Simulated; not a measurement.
# The crystal structure of CsO₂

CsO₂ in the orthorhombic space group Cmmm, a = 4.834 Å, b = 6.468 Å and c = 3.790 Å. The picture shows the structure after relaxing cell and atoms with PBEsol.

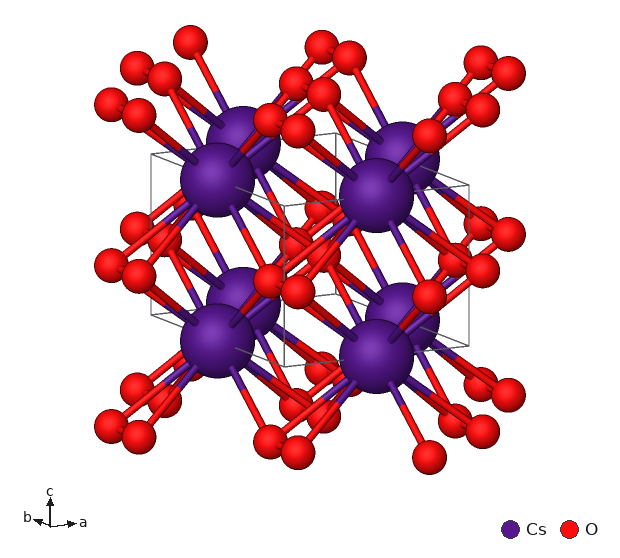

The frame is the conventional cell. Atoms beyond the cell are drawn where they complete the neighbours of those inside.

Around each Cs lie twelve O, 3.14–3.19 Å away. Each O is bound to six Cs and one O. The bonds link all atoms into one three-dimensional net.

The conventional cell holds 2 formula units in 118.5 Å³, which makes a density of 4.62 g/cm³. The run says nothing on whether this crystal structure is the stable one.

The run (cell relaxation, PBEsol, spin-polarised, CsO2, 3 atoms, k-mesh 10×10×10, cutoff 420 eV) took 3.3 min on 1 thread of Arm Neoverse V1, shared host.
